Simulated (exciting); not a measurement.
# Sn L₃-edge absorption of SnS, all-electron BSE, part 2 of 2

Wanted: the near-edge spectrum and the bound core excitons at the Sn L₃ edge of SnS.

exciting sodium; X-ray absorption, core-level Bethe-Salpeter equation, exchange and statically screened direct term, Tamm-Dancoff, all-electron LAPW+lo LDA.

So far. Step 3 (A richer basis for the empty states): Against the first ground state the total energy moves by -4 meV an atom and the gap by 0.01 eV.

### 4. Screening, kernels and BSE for Sn atom 1

The absorber has 6 S at 2.90 Å (octahedral, site symmetry m-3m).

The input, input.xml:

```
<input>
  <title>SnS</title>
  <structure speciespath="." autormt="false" epslat="1.0e-5">
    <crystal>
      <basevect>0.0000000000 5.4802057604 5.4802057604</basevect>
      <basevect>5.4802057604 0.0000000000 5.4802057604</basevect>
      <basevect>5.4802057604 5.4802057604 0.0000000000</basevect>
    </crystal>
    <species speciesfile="Sn.xml" rmt="2.300">
      <atom coord="0.5000000000 0.5000000000 0.5000000000"/>
    </species>
    <species speciesfile="S.xml" rmt="2.300">
      <atom coord="0.0000000000 0.0000000000 0.0000000000"/>
    </species>
  </structure>
  <groundstate do="skip" xctype="LDA_PW" ngridk="4 4 4" rgkmax="7" gmaxvr="14" nempty="8" swidth="0.001" maxscl="100" epsengy="1e-5"/>
  <xs xstype="BSE" ngridk="4 4 4" ngridq="4 4 4" vkloff="0.097 0.273 0.493" rgkmax="7" nempty="23" gqmax="3" lmaxapwwf="5" lmaxemat="3" broad="0.05071" tevout="true">
    <energywindow intv="141.117 142.734" points="439"/>
    <screening screentype="full" nempty="41"/>
    <BSE xas="true" xasspecies="1" xasatom="1" xasedge="L3" bsetype="singlet" nstlxas="1 19"/>
    <qpointset>
      <qpoint>0 0 0</qpoint>
    </qpointset>
    <plan>
      <doonly task="xsgeneigvec"/>
      <doonly task="writepmatxs"/>
      <doonly task="scrgeneigvec"/>
      <doonly task="scrwritepmat"/>
      <doonly task="screen"/>
      <doonly task="scrcoulint"/>
    </plan>
  </xs>
</input>
```

The input, input.xml for the exchange start (cutoff and plan only):

```
  gqmax="2"
  <plan>
    <doonly task="exccoulint"/>
  </plan>
```

The input, input.xml for the last start (plan only):

```
  <plan>
    <doonly task="bse"/>
  </plan>
```

The run is started by

```bash
$ OMP_NUM_THREADS=1 mpirun -n 2 exciting
$ OMP_NUM_THREADS=1 mpirun -n 2 exciting
$ OMP_NUM_THREADS=2 exciting
```

Numbers of over 12 decimals in the logs are rounded to 6 here.

Output:

```text
| EXCITING SODIUM started for task xsgeneigvec ( 301)                          =
One-shot GS runs for BSE calculations
One-shot GS runs for k+qmt/2 grids
Info(xsgeneigvec): Generating eigenvectors for Q-point      1
Info(xsgeneigvec): Generation of eigenvectors finished
| EXCITING SODIUM started for task writepmatxs ( 320)                          =
Info(writepmatxs): Momentum matrix elements finished
| EXCITING SODIUM started for task scrgeneigvec ( 401)                         =
One-shot GS runs for BSE calculations
One-shot GS runs for k+qmt/2 grids
Info(xsgeneigvec): Generating eigenvectors for Q-point      1
Using screening GS parameters.
Info(xsgeneigvec): Generation of eigenvectors finished
| EXCITING SODIUM started for task scrwritepmat ( 420)                         =
Info(writepmatxs): Momentum matrix elements finished
Info(scrwritepmat): Momentum matrix elements for screening finished
| EXCITING SODIUM started for task screen ( 430)                               =
Info(screenlauncher): Calculating screening for unshifted q-grid.
Info(screenlauncher): Number of q points:       8
Info(screenlauncher): lowest (partially)  unoccupied state:     14
Info(screenlauncher): highest (partially) occupied state  :     13
Info(screenlauncher): number of occupied states considered:   13
Info(screenlauncher): number of unoccupied states considered:   42
Info(screenlauncher): Starting loop over q-points
Info(screenlauncher): Screening for unshifted q-grid finished
Info(screenlauncher): Screening finished
| EXCITING SODIUM started for task scrcoulint ( 440)                           =
Info(scrcoulintlauncher): Setting up screened Coulomb interaction matrix W.
Info(scrcoulintlauncher): Using momentum transfer vectors from list :   1 to  1
Info(scrcoulintlauncher): Calculating screened Coulomb interaction matrix W
Info(scrcoulintlauncher): Momentum transfer list index: iqmt=  1
Info(scrcoulintlauncher): Momentum transfer: vqmtl=   0.000   0.000   0.000
Info(scrcoulintlauncher): Calculating RR block of W
Info(scrcoulint): Inspecting occupations...
Info(setranges_modxs): Number of non-reduced k-points:       64
Info(setranges_modxs): Number of states considered:       37
Info(setranges_modxs): Number of (partially) occupied states:       30
Info(setranges_modxs): Highest (partially) occupied states:       13
Info(setranges_modxs): Number of (partially) unoccupied states:       24
Info(setranges_modxs): Lowest (partially) unoccupied states:       14
Info(scrcoulint): Selecting transitions...
Info(select_transitions): Inspecting transitions in the  band interval:
  lowest occupied state:   7
  highest occupied state:  10
  lowest unoccupied state:  14
  highest unoccupied state:  32
  Opening gap with a scissor of:      0.000/H      0.000/eV
Info(select_transitions): Number of participating transitions:    4864
Info(scrcoulint): Size of file SCCLI will be about     0.179024 GB
Info(scrcoulint): Using q-grid
Info(scrcoulint): Number of reduced q-points:      8
Info(scrcoulint): Number of non-reduced q-points:     64
Info(scrcoulint): Calculating W(G1,G2,qr) fourier coefficients
Info(scrcoulint): Calculating W matrix elements
Info(scrcoulintlauncher): Screened coulomb interaction finished for iqmt=   1
| EXCITING SODIUM started for task exccoulint ( 441)                           =
Info(exccoulintlauncher): Setting up exchange interaction matrix V.
Info(exccoulintlauncher): Using momentum transfer vectors from list :   1 to  1
Info(exccoulintlauncher):Calculating exchange interaction matrix V
Info(exccoulintlauncher): Momentum transfer list index: iqmt=  1
Info(exccoulintlauncher): Momentum transfer: vqmtl=   0.000   0.000   0.000
Info(exccoulintlauncher): Calculating RR block of V
Info(exccoulint): Inspecting occupations...
Info(setranges_modxs): Number of non-reduced k-points:       64
Info(setranges_modxs): Number of states considered:       37
Info(setranges_modxs): Number of (partially) occupied states:       30
Info(setranges_modxs): Highest (partially) occupied states:       13
Info(setranges_modxs): Number of (partially) unoccupied states:       24
Info(setranges_modxs): Lowest (partially) unoccupied states:       14
Info(exccoulint): Selecting transitions...
Info(select_transitions): Inspecting transitions in the  band interval:
  lowest occupied state:   7
  highest occupied state:  10
  lowest unoccupied state:  14
  highest unoccupied state:  32
  Opening gap with a scissor of:      0.000/H      0.000/eV
Info(select_transitions): Number of participating transitions:    4864
Info(exccoulint): Size of file EXCLI will be about     0.179024 GB
Info(exccoulint): Generating plane wave matrix elements for momentum transfer iqmt=   1
  Timing (in seconds)	   :     907.644
Info(exccoulint): Generating V matrix elements
Info(exccoulint): Zeroing Coulomb potential at G+qmt index:  1
Info(exccoulintlauncher): Exchange interaction finished for iqmt=   1
| EXCITING SODIUM started for task bse ( 445)                                  =
Info(bselauncher): Init time:    1.415239
Info(bselauncher): Setting up and diagonalizing BSE Hamiltonian.
Info(bselauncher): Using momentum transfer vectors from list :   1 to  1
Info(bselauncher): Distributing qmt-points over   1 processes.
Info(bselauncher): BSE type: singlet
Info(bselauncher): Momentum transfer list index: iqmt=  1
Info(bselauncher): Momentum transfer: vqmtl=   0.000   0.000   0.000
Info(bse): Inspecting occupations...
Info(setranges_modxs): Number of non-reduced k-points:       64
Info(setranges_modxs): Number of states considered:       37
Info(setranges_modxs): Number of (partially) occupied states:       30
Info(setranges_modxs): Highest (partially) occupied states:       13
Info(setranges_modxs): Number of (partially) unoccupied states:       24
Info(setranges_modxs): Lowest (partially) unoccupied states:       14
Info(select_transitions): Inspecting transitions in the  band interval:
  lowest occupied state:   7
  highest occupied state:  10
  lowest unoccupied state:  14
  highest unoccupied state:  32
  Opening gap with a scissor of:      0.000/H      0.000/eV
Info(select_transitions): Number of participating transitions:    4864
Info(bse): Selecting transitions...
Info(bse):bsegap (eV):  3851.914854
Info(bse): Assembling BSE matrix
  RR/RA blocks of global BSE-Hamiltonian:
  Size of the Hamiltonian:    4864
  Number of k-points:      64
  Distributing matrix to   1 processes
  Local matrix shape   4864 x  4864
Info(bse): max local RAM needed for BSE matrices ~     0.352539 GB
Info(setup_bse_block): Setting up RR part of hamiltonian
Info(setup_bse_block): Singlet spin state
Info(bse): Diagonalizing RR Hamiltonian (TDA)
Info(bse): Invoking Lapack routine ZHEEVR
      4864 eigen solutions found in the interval:
         i1=       1 i2=    4864
Info(bse): Writing excition energies and oscillator strengths to text file.
Info(makespectrum_dist): Making spectrum using formula for coupling with time reversed AR basis.
Info(makespectrum_dist): Using formalism for vanishing momentum transfer.
Info(writederived): Writing quantities derived from the macroscopic dielectric function.
Info(bselauncher): Spectrum finished for iqmt=  1
Info(bselauncher): All done for BSE type singlet
```

Wall time 34 min (2 MPI ranks of Intel Xeon at 2.50GHz (Skylake/Cascade Lake), shared host).

Wall time by task: xsgeneigvec 7.1 s, writepmatxs 20 s, scrgeneigvec 4.6 s, scrwritepmat 4.2 s, screen 3.1 min, scrcoulint 11 min, exccoulint 15 min, bse 3.3 min.

The Sn L₃ spectrum of Sn atom 1 (energy from the Kohn–Sham onset, core level to the lowest empty state found on the meshes used, 3851.91 eV; the shifted mesh sets it, since it comes nearer the band minimum than the ground-state mesh; Im ε scaled to the maximum of the singlet run; cut below the end of the band set):

```csv
E (eV),Im ε
-7.0,0.03
-6.0,0.03
-5.0,0.04
-4.0,0.04
-3.0,0.05
-2.0,0.07
-1.0,0.09
0.0,0.13
1.0,0.19
2.0,0.29
3.0,0.37
4.0,0.42
5.0,0.52
6.0,0.61
7.0,0.69
8.0,0.80
9.0,0.90
10.0,0.92
11.0,0.91
12.0,0.92
13.0,0.99
14.0,0.97
15.0,0.87
16.0,0.85
17.0,0.91
18.0,0.93
```

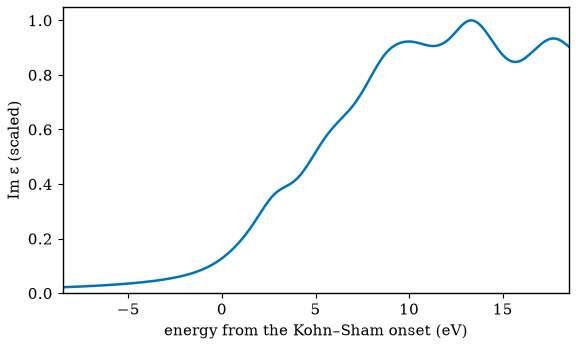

The Sn L₃ edge of Sn atom 1.

Maxima (height): 10.0 eV (0.92), 13.3 eV (1.00) and 17.7 eV (0.93).

The Hamiltonian has 4864 rows. The lowest groups of eigenvalues and the brightest ones, on the scale above. Core spinors bring spin-forbidden partners, so dark means forbidden by spin or by symmetry, and the shifted mesh splits states that symmetry would keep together:

```
energy (eV)  states within 10 meV  relative strength
     -0.234                     4             0.0035
     -0.151                     4              0.019
     -0.078                     4             0.0029
      0.006                     4             0.0014
      0.083                     4              0.014
      0.104                     4              0.014
      1.528                     4              0.050
      7.903                     8               0.44
      8.586                     4               1.00
      9.558                     4               0.61
     10.108                     8               0.46
     12.996                     4               0.50
     13.019                     8               0.67
     13.964                     8               0.46
```

### 5. Independent particles

input.xml: that of step 4 with these lines changed.

```diff
@@ -19,3 +19,3 @@
     <screening screentype="full" nempty="41"/>
-    <BSE xas="true" xasspecies="1" xasatom="1" xasedge="L3" bsetype="singlet" nstlxas="1 19"/>
+    <BSE xas="true" xasspecies="1" xasatom="1" xasedge="L3" bsetype="IP" nstlxas="1 19"/>
     <qpointset>
@@ -24,8 +24,3 @@
     <plan>
-      <doonly task="xsgeneigvec"/>
-      <doonly task="writepmatxs"/>
-      <doonly task="scrgeneigvec"/>
-      <doonly task="scrwritepmat"/>
-      <doonly task="screen"/>
-      <doonly task="scrcoulint"/>
+      <doonly task="bse"/>
     </plan>
```

The run is started by

```bash
$ OMP_NUM_THREADS=2 exciting
```

Output:

```text
| EXCITING SODIUM started for task bse ( 445)                                  =
Info(bselauncher): Init time:    1.412301
Info(bselauncher): Setting up and diagonalizing BSE Hamiltonian.
Info(bselauncher): Using momentum transfer vectors from list :   1 to  1
Info(bselauncher): Distributing qmt-points over   1 processes.
Info(bselauncher): BSE type: IP
Info(bselauncher): Momentum transfer list index: iqmt=  1
Info(bselauncher): Momentum transfer: vqmtl=   0.000   0.000   0.000
Info(bse): Inspecting occupations...
Info(setranges_modxs): Number of non-reduced k-points:       64
[...]
highest unoccupied state:  32
  Opening gap with a scissor of:      0.000/H      0.000/eV
Info(select_transitions): Number of participating transitions:    4864
Info(bse): Selecting transitions...
Info(bse):bsegap (eV):  3851.914854
Info(bse): IP requested, nothing much to do
Info(bse): Writing excition energies and oscillator strengths to text file.
Info(makespectrum_dist): Making spectrum using formula for coupling with time reversed AR basis.
Info(makespectrum_dist): Using formalism for vanishing momentum transfer.
Info(writederived): Writing quantities derived from the macroscopic dielectric function.
Info(bselauncher): Spectrum finished for iqmt=  1
Info(bselauncher): All done for BSE type IP
```

Wall time 3 s (2 threads).

Maxima (height): 14.0 eV (0.97); the curve is highest at the end of the window. Against the singlet run the r.m.s. difference is 19 %. The highest maximum lies at 14.0 eV (0.97), against 13.3 eV (1.00).

### 6. Exchange alone

input.xml: that of step 5 with these lines changed.

```diff
@@ -19,3 +19,3 @@
     <screening screentype="full" nempty="41"/>
-    <BSE xas="true" xasspecies="1" xasatom="1" xasedge="L3" bsetype="IP" nstlxas="1 19"/>
+    <BSE xas="true" xasspecies="1" xasatom="1" xasedge="L3" bsetype="RPA" nstlxas="1 19"/>
     <qpointset>
```

The run is started by

```bash
$ OMP_NUM_THREADS=2 exciting
```

Output:

```text
| EXCITING SODIUM started for task bse ( 445)                                  =
Info(bselauncher): Init time:    1.371299
Info(bselauncher): Setting up and diagonalizing BSE Hamiltonian.
Info(bselauncher): Using momentum transfer vectors from list :   1 to  1
Info(bselauncher): Distributing qmt-points over   1 processes.
Info(bselauncher): BSE type: RPA
Info(bselauncher): Momentum transfer list index: iqmt=  1
Info(bselauncher): Momentum transfer: vqmtl=   0.000   0.000   0.000
Info(bse): Inspecting occupations...
Info(setranges_modxs): Number of non-reduced k-points:       64
[...]
Info(setup_bse_block): Setting up RR part of hamiltonian
Info(setup_bse_block): Using RPA approximation
Info(bse): Diagonalizing RR Hamiltonian (TDA)
Info(bse): Invoking Lapack routine ZHEEVR
      4864 eigen solutions found in the interval:
         i1=       1 i2=    4864
Info(bse): Writing excition energies and oscillator strengths to text file.
Info(makespectrum_dist): Making spectrum using formula for coupling with time reversed AR basis.
Info(makespectrum_dist): Using formalism for vanishing momentum transfer.
Info(writederived): Writing quantities derived from the macroscopic dielectric function.
Info(bselauncher): Spectrum finished for iqmt=  1
Info(bselauncher): All done for BSE type RPA
```

It took 3.4 min on 2 threads.

Maxima (height): 14.0 eV (0.97); the curve is highest at the end of the window. The spectrum is that of the independent-particle run within 1 %.

### 7. Direct term alone

input.xml: that of step 6 with these lines changed.

```diff
@@ -19,3 +19,3 @@
     <screening screentype="full" nempty="41"/>
-    <BSE xas="true" xasspecies="1" xasatom="1" xasedge="L3" bsetype="RPA" nstlxas="1 19"/>
+    <BSE xas="true" xasspecies="1" xasatom="1" xasedge="L3" bsetype="triplet" nstlxas="1 19"/>
     <qpointset>
```

The run is started by

```bash
$ OMP_NUM_THREADS=2 exciting
```

Output:

```text
| EXCITING SODIUM started for task bse ( 445)                                  =
Info(bselauncher): Init time:    1.459765
Info(bselauncher): Setting up and diagonalizing BSE Hamiltonian.
Info(bselauncher): Using momentum transfer vectors from list :   1 to  1
Info(bselauncher): Distributing qmt-points over   1 processes.
Info(bselauncher): BSE type: triplet
Info(bselauncher): Momentum transfer list index: iqmt=  1
Info(bselauncher): Momentum transfer: vqmtl=   0.000   0.000   0.000
Info(bse): Inspecting occupations...
[...]
Info(setup_bse_block): Setting up RR part of hamiltonian
Info(setup_bse_block): Triplet spin state
Info(bse): Diagonalizing RR Hamiltonian (TDA)
Info(bse): Invoking Lapack routine ZHEEVR
      4864 eigen solutions found in the interval:
         i1=       1 i2=    4864
Info(bse): Writing excition energies and oscillator strengths to text file.
Info(makespectrum_dist): Making spectrum using formula for coupling with time reversed AR basis.
Info(makespectrum_dist): Using formalism for vanishing momentum transfer.
Info(writederived): Writing quantities derived from the macroscopic dielectric function.
Info(bselauncher): Spectrum finished for iqmt=  1
Info(bselauncher): All done for BSE type triplet
```

The job ended after 3.4 min (2 threads).

Maxima (height): 10.0 eV (0.92), 13.3 eV (1.00) and 17.7 eV (0.93). The spectrum is that of the singlet run within 1 %.

### 8. The levels of theory side by side

```csv
level,curve passes 0.15 (eV),highest maximum (eV),its height
IP,1.5,14.0,0.97
RPA,1.5,14.0,0.97
direct only,0.4,13.3,1.00
singlet,0.4,13.3,1.00
```

```
E (eV)    IP   RPA  direct only  singlet
  -7.0  0.02  0.02         0.03     0.03
  -6.0  0.02  0.02         0.03     0.03
  -5.0  0.03  0.03         0.04     0.04
  -4.0  0.03  0.03         0.04     0.04
  -3.0  0.04  0.04         0.05     0.05
  -2.0  0.05  0.05         0.07     0.07
  -1.0  0.06  0.06         0.09     0.09
   0.0  0.09  0.09         0.13     0.13
   1.0  0.13  0.13         0.19     0.19
   2.0  0.19  0.19         0.29     0.29
   3.0  0.25  0.25         0.37     0.37
   4.0  0.28  0.28         0.42     0.42
   5.0  0.34  0.34         0.52     0.52
   6.0  0.43  0.43         0.61     0.61
   7.0  0.50  0.50         0.69     0.69
   8.0  0.58  0.58         0.80     0.80
   9.0  0.66  0.66         0.90     0.90
  10.0  0.72  0.72         0.92     0.92
  11.0  0.77  0.77         0.91     0.91
  12.0  0.81  0.81         0.92     0.92
  13.0  0.91  0.91         0.99     0.99
  14.0  0.97  0.97         0.97     0.97
  15.0  0.93  0.93         0.87     0.87
  16.0  0.90  0.90         0.85     0.85
  17.0  0.98  0.98         0.91     0.91
  18.0  1.07  1.07         0.93     0.93
```

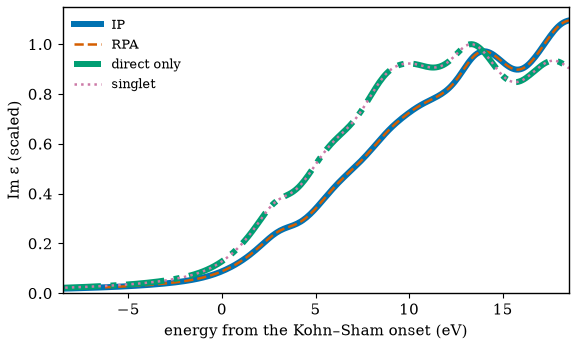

The spectrum at each level.

### 9. Summary of results

```json
{"absorber and edge": "Sn L₃, atom 1", "surroundings": "6 S at 2.90 Å (octahedral, site symmetry m-3m)", "first bright state": "1.53 eV from the Kohn–Sham onset, on this mesh", "highest maximum": "13.3 eV", "cost of the BSE run": "34 min on 2 MPI ranks of Intel Xeon at 2.50GHz (Skylake/Cascade Lake), shared host; the last task ran on as many threads"}
```

Is a core exciton bound? No bright one: the first bright state (over 5 % of the brightest) lies at 1.53 eV from the Kohn–Sham onset; weaker or dark states reach down to -0.23 eV. Exchange alone changes the independent-particle spectrum by 0.0 % r.m.s. Leaving exchange out of the full kernel changes the spectrum by 0.0 % r.m.s. With 64 k points the binding energies are rough, and fine structure above the first lines is partly noise of the mesh. The kernel cutoff is low for a compact core orbital, so the effect of exchange is a lower bound. The zero comes from the shifted mesh, which comes near the band minimum without meeting it. The conduction states carry no spin here, so the exchange coupling to the spinor core hole is only partly held. This core level is treated alone, with no coupling to its spin–orbit partner. The Kohn–Sham onset, 3852 eV, is no photon energy (tabulated edge of the element: 3929 eV): the scale needs a rigid shift. No quasiparticle correction widens the gap or stretches the bands. Vibrations and energy-dependent lifetimes are left out. The structure is a published determination, not relaxed.

[Banner, clock and machine lines of the logs are left out without a mark of their own.]

[Logs are printed without paths, hosts, clocks, repeated set-up lines and the standing remarks that a program may print on its own settings, such as how far it seeks lower states.]

[Hosts, paths, dates, database ids (printed as entryN), source tags and the programs' standing remarks are cut or masked in the printed files.]
